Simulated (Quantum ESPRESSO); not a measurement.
# SrCuO2: which magnetic order is lowest

A self-consistent run ends on one state, which hangs on the start. Several orders of SrCuO2 are started in Quantum ESPRESSO and their energies compared.

Calculated with Quantum ESPRESSO 7.5; PBE with U = 6 eV on Cu d (ortho-atomic projectors); plane waves with GBRV 1.5 PBE potentials, no spin-orbit coupling.

## (1) The structure

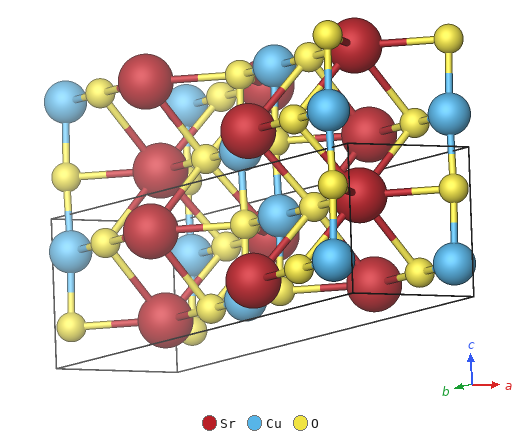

The starting structure, seen from a free direction (strontium red, copper blue, oxygen yellow). 1×1×2 cells are drawn. This picture shows the conventional cell, with its axes. Some periodic images of atoms are drawn too.

The cell comes from the Crystallography Open Database.

## (2) Run 1, typed as ferro ++

The signs are those of the starting moments on the seeded atoms, the atoms that are given a moment.

Contents of pw.in:

```
&CONTROL
  calculation = 'scf'
  prefix = 'pwscf'
  outdir = './tmp'
  pseudo_dir = './pseudo'
  disk_io = 'nowf'
/
&SYSTEM
  ibrav = 0
  celldm(1) = 8
  nat = 8
  ntyp = 3
  ecutwfc = 40
  ecutrho = 280
  nbnd = 55
  occupations = 'smearing'
  smearing = 'fd'
  degauss = 0.00367493
  nspin = 2
  starting_magnetization(1) = 0
  starting_magnetization(2) = 0.0526
  starting_magnetization(3) = 0
/
&ELECTRONS
  conv_thr = 1.6d-08
  electron_maxstep = 150
  mixing_beta = 0.3
/
ATOMIC_SPECIES
Sr     87.6200 sr_pbe_v1.uspp.F.UPF
Cu     63.5460 cu_pbe_v1.2.uspp.F.UPF
O      15.9990 o_pbe_v1.2.uspp.F.UPF
CELL_PARAMETERS alat
   0.4210546021432   -1.9282281133362    0.0000000000000
   0.4210546021432    1.9282281133362    0.0000000000000
   0.0000000000000    0.0000000000000    0.9262020168322
ATOMIC_POSITIONS crystal
Sr      0.6686000000    0.3314000000    0.2500000000
Sr      0.3314000000    0.6686000000    0.7500000000
Cu      0.9390000000    0.0610000000    0.2500000000
Cu      0.0610000000    0.9390000000    0.7500000000
O       0.0550000000    0.9450000000    0.2500000000
O       0.9450000000    0.0550000000    0.7500000000
O       0.8220000000    0.1780000000    0.2500000000
O       0.1780000000    0.8220000000    0.7500000000
K_POINTS automatic
8 8 8 0 0 0
HUBBARD {ortho-atomic}
U Cu-3d 6.0000
```

Run with:

```console
$ OMP_NUM_THREADS=1 mpirun -n 4 pw.x -nk 4 -in pw.in > pw.out
```

Log:

```text
Program PWSCF v.7.5 starts

     Message from routine setup:
     using ibrav=0 with symmetry is DISCOURAGED, use correct ibrav instead

     K-points division:     npool     =       4
     Subspace diagonalization in iterative solution of the eigenvalue problem:

     G-vector sticks info
     --------------------
     sticks:   dense  smooth     PW     G-vecs:    dense   smooth      PW
     Sum        2307    1323    443                60869    26311    5143

     Using Slab Decomposition

     bravais-lattice index     =            0
     lattice parameter (alat)  =       8.0000  a.u.
     unit-cell volume          =     770.0209 (a.u.)^3
     number of atoms/cell      =            8
     number of atomic types    =            3
     number of electrons       =        82.00
     number of Kohn-Sham states=           55
     kinetic-energy cutoff     =      40.0000  Ry
     charge density cutoff     =     280.0000  Ry
     scf convergence threshold =      1.6E-08
     mixing beta               =       0.3000
     number of iterations used =            8  plain     mixing
     Exchange-correlation= SLA  PW   PBE  PBE
                           (   1   4   3   4   0   0   0)
     Hubbard projectors: ortho-atomic
     Hubbard parameters of DFT+U (Dudarev formulation) in eV:
     U(Cu-3d) =  6.0000

     Internal variables: lda_plus_u =T, lda_plus_u_kind = 0

     Internal variables: orbital_resolved =F, hub_pot_fix =F, apply_U = F

     celldm(1)=   8.000000  celldm(2)=   0.000000  celldm(3)=   0.000000
     celldm(4)=   0.000000  celldm(5)=   0.000000  celldm(6)=   0.000000

     crystal axes: (cart. coord. in units of alat)
               a(1) = (   0.421055  -1.928228   0.000000 )
               a(2) = (   0.421055   1.928228   0.000000 )
               a(3) = (   0.000000   0.000000   0.926202 )

     reciprocal axes: (cart. coord. in units 2 pi/alat)
               b(1) = (  1.187494 -0.259305  0.000000 )
               b(2) = (  1.187494  0.259305 -0.000000 )
               b(3) = ( -0.000000  0.000000  1.079678 )

     PseudoPot. # 1 for Sr read from file:
     sr_pbe_v1.uspp.F.UPF
     Pseudo is Ultrasoft + core correction, Zval = 10.0
     Generated by new atomic code, or converted to UPF format
     Using radial grid of  883 points,  6 beta functions with:
                l(1) =   0
                l(2) =   0
                l(3) =   1
                l(4) =   1
                l(5) =   2
                l(6) =   2
     Q(r) pseudized with  6 coefficients,  rinner =    1.400   1.400   1.400
                                                       1.400   1.400

     PseudoPot. # 2 for Cu read from file:
     cu_pbe_v1.2.uspp.F.UPF
     Pseudo is Ultrasoft + core correction, Zval = 19.0
     Generated by new atomic code, or converted to UPF format
     Using radial grid of  867 points,  6 beta functions with:
                l(1) =   0
                l(2) =   0
                l(3) =   1
                l(4) =   1
                l(5) =   2
                l(6) =   2
     Q(r) pseudized with  8 coefficients,  rinner =    1.150   1.150   1.150
                                                       1.150   1.150

     PseudoPot. # 3 for O  read from file:
     o_pbe_v1.2.uspp.F.UPF
     Pseudo is Ultrasoft + core correction, Zval =  6.0
     Generated by new atomic code, or converted to UPF format
     Using radial grid of  737 points,  5 beta functions with:
                l(1) =   0
                l(2) =   0
                l(3) =   1
                l(4) =   1
                l(5) =   2
     Q(r) pseudized with  8 coefficients,  rinner =    0.900   0.900   0.900
                                                       0.900   0.900

     atomic species   valence    mass     pseudopotential
     Sr               10.00    87.62000     Sr( 1.00)
     Cu               19.00    63.54600     Cu( 1.00)
     O                 6.00    15.99900     O ( 1.00)

     Starting magnetic structure
     atomic species   magnetization
     Sr              0.000
     Cu              0.053
     O               0.000

      8 Sym. Ops., with inversion, found ( 4 have fractional translation)

   Cartesian axes

     site n.     atom                  positions (alat units)
         1        Sr     tau(   1) = (   0.4210546  -0.6501985   0.2315505  )
         2        Sr     tau(   2) = (   0.4210546   0.6501985   0.6946515  )
         3        Cu     tau(   3) = (   0.4210546  -1.6929843   0.2315505  )
         4        Cu     tau(   4) = (   0.4210546   1.6929843   0.6946515  )
         5        O      tau(   5) = (   0.4210546   1.7161230   0.2315505  )
         6        O      tau(   6) = (   0.4210546  -1.7161230   0.6946515  )
         7        O      tau(   7) = (   0.4210546  -1.2417789   0.2315505  )
         8        O      tau(   8) = (   0.4210546   1.2417789   0.6946515  )

     number of k points=   105  Fermi-Dirac smearing, width (Ry)=  0.0037

     Number of k-points >= 100: set verbosity='high' to print them.

     Dense  grid:    60869 G-vectors     FFT dimensions: (  90,  90,  40)

     Smooth grid:    26311 G-vectors     FFT dimensions: (  64,  64,  30)

     Check: negative core charge=   -0.000002
     Generating pointlists ...
     new r_m :   0.2440 (alat units)  1.9522 (a.u.) for type    1
     new r_m :   0.1845 (alat units)  1.4763 (a.u.) for type    2
     new r_m :   0.1845 (alat units)  1.4763 (a.u.) for type    3

     Initial potential from superposition of free atoms

     starting charge      79.9327, renormalised to      82.0000

     negative rho (up, down):  6.462E-02 6.463E-02

     STARTING HUBBARD OCCUPATIONS:

     =================== HUBBARD OCCUPATIONS ===================
     ------------------------ ATOM    3 ------------------------
     Tr[ns(  3)] (up, down, total) =   5.00000  3.00000  8.00000
     Atomic magnetic moment for atom   3 =   2.00000
     [... lines left out ...]
     ------------------------ ATOM    4 ------------------------
     Tr[ns(  4)] (up, down, total) =   5.00000  3.00000  8.00000
     Atomic magnetic moment for atom   4 =   2.00000
     [... lines left out ...]
     Number of occupied Hubbard levels =   16.0000

     Atomic wfc used for Hubbard projectors are orthogonalized

     Starting wfcs are   68 randomized atomic wfcs

     Self-consistent Calculation

     iteration #  1     ecut=    40.00 Ry     beta= 0.30
     Davidson diagonalization with overlap
     ethr =  1.00E-02,  avg # of iterations =  3.0

     =================== HUBBARD OCCUPATIONS ===================
     ------------------------ ATOM    3 ------------------------
     Tr[ns(  3)] (up, down, total) =   4.89347  4.37522  9.26869
     Atomic magnetic moment for atom   3 =   0.51825
     [... lines left out ...]
     ------------------------ ATOM    4 ------------------------
     Tr[ns(  4)] (up, down, total) =   4.89347  4.37522  9.26869
     Atomic magnetic moment for atom   4 =   0.51825
     [... lines left out ...]
     Number of occupied Hubbard levels =   18.5374

     negative rho (up, down):  6.402E-02 6.400E-02

     total energy              =   -1076.98427601 Ry
     estimated scf accuracy    <       1.68615664 Ry

     total magnetization       =     1.55 Bohr mag/cell
     absolute magnetization    =     1.73 Bohr mag/cell

     iteration #  2     ecut=    40.00 Ry     beta= 0.30
     Davidson diagonalization with overlap
     ethr =  2.06E-03,  avg # of iterations =  2.4

     negative rho (up, down):  6.411E-02 6.408E-02

     total energy              =   -1077.20292619 Ry
     estimated scf accuracy    <       0.23753138 Ry

     total magnetization       =     1.27 Bohr mag/cell
     absolute magnetization    =     1.37 Bohr mag/cell

     iteration #  3     ecut=    40.00 Ry     beta= 0.30
     Davidson diagonalization with overlap
     ethr =  2.90E-04,  avg # of iterations =  5.9

     negative rho (up, down):  6.447E-02 6.444E-02

     total energy              =   -1077.22075085 Ry
     estimated scf accuracy    <       0.06878173 Ry

     total magnetization       =     1.29 Bohr mag/cell
     absolute magnetization    =     1.38 Bohr mag/cell

     [... further iterations left out ...]

     iteration # 20     ecut=    40.00 Ry     beta= 0.30
     Davidson diagonalization with overlap
     ethr =  3.36E-09,  avg # of iterations =  2.7

     negative rho (up, down):  6.575E-02 6.574E-02

     total energy              =   -1077.22312900 Ry
     estimated scf accuracy    <       0.00000017 Ry

     total magnetization       =     0.85 Bohr mag/cell
     absolute magnetization    =     0.93 Bohr mag/cell

     iteration # 21     ecut=    40.00 Ry     beta= 0.30
     Davidson diagonalization with overlap
     ethr =  2.05E-10,  avg # of iterations =  4.0

     negative rho (up, down):  6.575E-02 6.574E-02

     total energy              =   -1077.22312974 Ry
     estimated scf accuracy    <       0.00000002 Ry

     total magnetization       =     0.84 Bohr mag/cell
     absolute magnetization    =     0.92 Bohr mag/cell

     iteration # 22     ecut=    40.00 Ry     beta= 0.30
     Davidson diagonalization with overlap
     ethr =  2.82E-11,  avg # of iterations =  4.0

     negative rho (up, down):  6.575E-02 6.574E-02

     total energy              =   -1077.22312990 Ry
     estimated scf accuracy    <       0.00000002 Ry

     total magnetization       =     0.85 Bohr mag/cell
     absolute magnetization    =     0.93 Bohr mag/cell

     iteration # 23     ecut=    40.00 Ry     beta= 0.30
     Davidson diagonalization with overlap
     ethr =  2.04E-11,  avg # of iterations =  3.2

     negative rho (up, down):  6.575E-02 6.574E-02

     Magnetic moment per site  (integrated on atomic sphere of radius R)
     atom   1 (R=0.244)  charge=  7.1594  magn=  0.0013
     atom   2 (R=0.244)  charge=  7.1594  magn=  0.0013
     atom   3 (R=0.185)  charge= 16.3495  magn=  0.3076
     atom   4 (R=0.185)  charge= 16.3495  magn=  0.3076
     atom   5 (R=0.185)  charge=  5.2031  magn=  0.0822
     atom   6 (R=0.185)  charge=  5.2031  magn=  0.0822
     atom   7 (R=0.185)  charge=  5.1792  magn=  0.0260
     atom   8 (R=0.185)  charge=  5.1792  magn=  0.0260

     End of self-consistent calculation

     =================== HUBBARD OCCUPATIONS ===================
     ------------------------ ATOM    3 ------------------------
     Tr[ns(  3)] (up, down, total) =   4.80658  4.50904  9.31562
     Atomic magnetic moment for atom   3 =   0.29753
     [... lines left out ...]
     ------------------------ ATOM    4 ------------------------
     Tr[ns(  4)] (up, down, total) =   4.80658  4.50904  9.31562
     Atomic magnetic moment for atom   4 =   0.29753
     [... lines left out ...]
     Number of occupied Hubbard levels =   18.6312

     Number of k-points >= 100: set verbosity='high' to print the bands.

     the Fermi energy is     9.6322 ev

!    total energy              =   -1077.22313000 Ry
     estimated scf accuracy    <          1.2E-09 Ry
     smearing contrib. (-TS)   =      -0.00135303 Ry
     internal energy E=F+TS    =   -1077.22177696 Ry

     The total energy is F=E-TS. E is the sum of the following terms:
     one-electron contribution =    -921.29865523 Ry
     hartree contribution      =     502.69882858 Ry
     xc contribution           =    -143.78629647 Ry
     ewald contribution        =    -515.06155754 Ry
     Hubbard energy            =       0.22590370 Ry

     total magnetization       =     0.85 Bohr mag/cell
     absolute magnetization    =     0.92 Bohr mag/cell

     convergence has been achieved in  23 iterations

=------------------------------------------------------------------------------=
   JOB DONE.
=------------------------------------------------------------------------------=
```

Elapsed: 5 min, on 4 MPI ranks of AMD EPYC 9R45, shared host; peak memory 1.3 GiB.

Spin moment in the atom's sphere by atom:

```
atom  spin moment in the atom's sphere (μB)
 Sr1                                  0.001
 Sr2                                  0.001
 Cu3                                  0.308
 Cu4                                  0.308
  O5                                  0.082
  O6                                  0.082
  O7                                  0.026
  O8                                  0.026
```

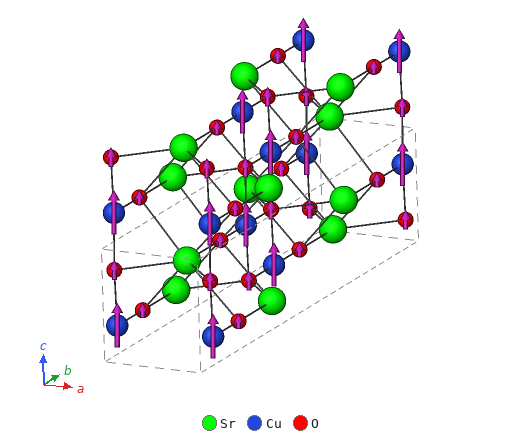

Spin moment in the atom's sphere as arrows, the longest 0.308 μB. Up and down stand for the sign. Arrows give size and sign along the axis of quantisation, drawn up and down the page. Each arrow also spans its atom, so small moments look longer than they are. 1×1×2 conventional cells are drawn. Some periodic images of atoms are drawn too.

This step gave:

```yaml
smearing_term_ts: 0.01841 eV
magnetization: 0.846 μB
absolute_magnetization: 0.925 μB
final_state: ferromagnetic
```

[end of part 1 of 2]

[Logs and program files are shortened in this print: banners, set-up blocks, solver, clock and traceback lines can be left out without a mark of their own.]

[Logs are printed without paths, hosts, clocks, repeated set-up lines and the standing remarks that a program may print on its own settings, such as how far it seeks lower states.]

[Hosts, paths, dates, database ids (printed as entryN), source tags and the programs' standing remarks are cut or masked in the printed files.]

[Where a cell is said to come from a database of computed structures, the database is the Materials Project.]
